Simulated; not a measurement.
# The crystal structure of KF

KF in the cubic space group Pm3̄m, a = 3.083 Å. Cell and atoms were relaxed with LDA.

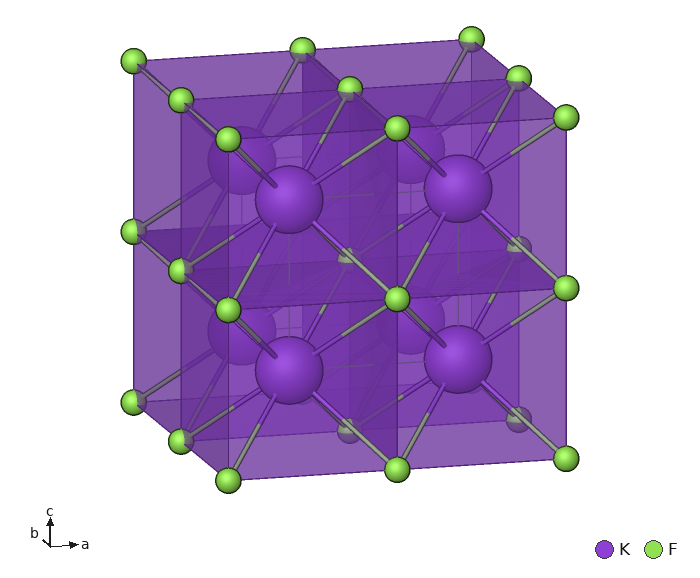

The K atoms sit inside the shaded polyhedra. The frame is the conventional cell. Atoms beyond the cell are drawn where they complete the neighbours of those inside.

Around each K lie eight F, at the corners of a regular cube, 2.67 Å away. The KF₈ cubes share faces, edges and corners with one another. Each F is bound to eight K. Taken together, the bonds run through the whole crystal in three dimensions.

The conventional cell holds 1 formula unit in 29.3 Å³, which makes a density of 3.29 g/cm³. KF normally takes another structure (Fm3̄m).

The run (cell relaxation, LDA, KF, 2 atoms, k-mesh 8×8×8, cutoff 420 eV) took 0.55 s on 4 threads of Intel Xeon Platinum 8488C (Sapphire Rapids), shared host.
